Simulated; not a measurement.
# H on the S site in MgS: how the atoms around it move

H on the S site in MgS, a crystal with space group Fm3̄m: charge state +2, in a supercell of 54 atoms whose total spin moment was set to 1 μB. The atoms were relaxed with PBEsol.

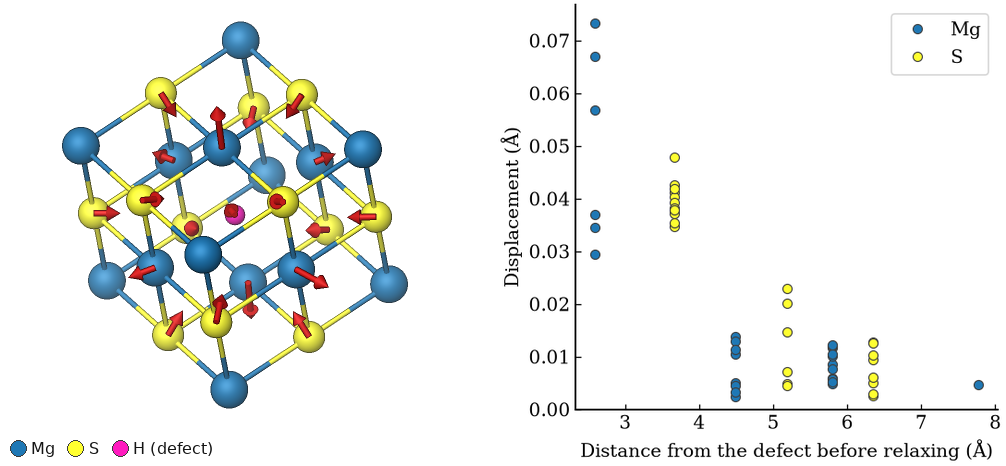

Left: the surroundings of the defect before relaxing, with arrows 20 times as long as the displacements. Right: how far each other atom moves.

The nearest neighbours of the H atom are six Mg. Their distance from it grows from 2.59 to 2.64 Å on average. They don't all do so alike: afterwards they lie between 2.60 and 2.68 Å away. The largest displacement of another atom is 0.07 Å; beyond 5.5 Å, half the shortest distance between a defect and its periodic image, no atom moves by more than 0.02 Å.

Run time: 1.9 min on 4 threads of Arm Neoverse V2, shared host (relaxation of atoms, PBEsol, spin-polarised, Mg27HS26, 54 atoms, charge +2, k-mesh 1×1×1, cutoff 420 eV).
